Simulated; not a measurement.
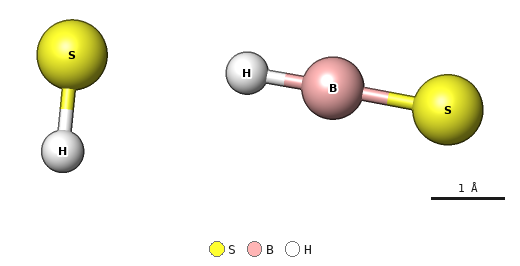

**Figure 1.** The structure as given in the input (ball-and-stick view, seen on its broad side). Bond lengths as drawn: B–H 1.20 Å, B–S 1.62 Å and H–S 1.35 Å.

Single-point calculation of BH2S2 (charge −1)

BH2S2, charge −1, computed with RKS PBE-D4/def2-TZVPPD.

The geometry comes from this level: PBE0-D4/def2-TZVPD.

**Input**
```yaml
crystal:
  periodic: [false, false, false]
  atoms:
    - {symbol: S, position_ang: [-2.663902, -1.277570, 0.451107]}
    - {symbol: B, position_ang: [-1.258575, -0.476529, 0.355482]}
    - {symbol: S, position_ang: [1.939707, 1.211877, -0.041169]}
    - {symbol: H, position_ang: [2.126876, 0.483756, -1.157218]}
    - {symbol: H, position_ang: [-0.210630, 0.111530, 0.271805]}
basis:
  gaussian: {orbitals: "def2-TZVPPD.json"}
total_charge: -1
hamiltonian: {xc: pbe, dispersion: d4}
```

Hardware: 2 threads of Arm Neoverse V2, 95 GiB of memory available, shared host.

Launch command:
```bash
dft run in.yaml --threads 2 --pin off --events-out ev --progress --plain --max-ram 4352MiB
```

**Output**
```
Functional definition: PBE
  name "PBE"
  cite "Perdew, Burke & Ernzerhof, Phys. Rev. Lett. 77, 3865 (1996) doi:10.1103/PhysRevLett.77.3865"
  parent pbe
  parameter kappa = 0.804
  parameter beta = 0.06672455060314922
  exchange = pbe_x(kappa = kappa, mu = beta*pi^2/3)
  correlation = pbe_c(beta = beta)
919 factors; their error is unknown
mean field evaluation 1: about -22369.1827 eV, gradient 2.6e1 eV
mean field evaluation 2: about -22300.4661 eV, gradient 1.0e2 eV
mean field evaluation 4: about -22371.2925 eV, gradient 9.1e0 eV
mean field evaluation 8: about -22371.5232 eV, gradient 2.2e-1 eV
mean field evaluation 16: about -22371.5008 eV, gradient 5.7e-5 eV
mean field evaluation 32: about -22361.2956 eV, gradient 2.6e1 eV
mean field -22371.50076448 eV, -822.1374891466 hartree, gradient 3.9e-5 eV, S^2 0.000000; 4 other end points of the search recorded, 0 dependent functions left out
reference -22371.50081904 eV, -822.1374911517 hartree; 20, 20 occupied and 153, 153 virtual orbitals, 919 factors
Total energy: -22371.58766579 eV, -822.1406827109 hartree
```

**Results in brief**

| quantity | value |
| --- | --- |
| outcome | converged |
| total energy | −22371.5877 eV |
| mean-field energy | −22371.5008 eV |
| dispersion energy | −0.0868 eV |
| SCF solution under orbital rotations | stable |
| wall time | 3.2 s (CPU time 6.1 s) |
| peak memory | 0.21 GiB |
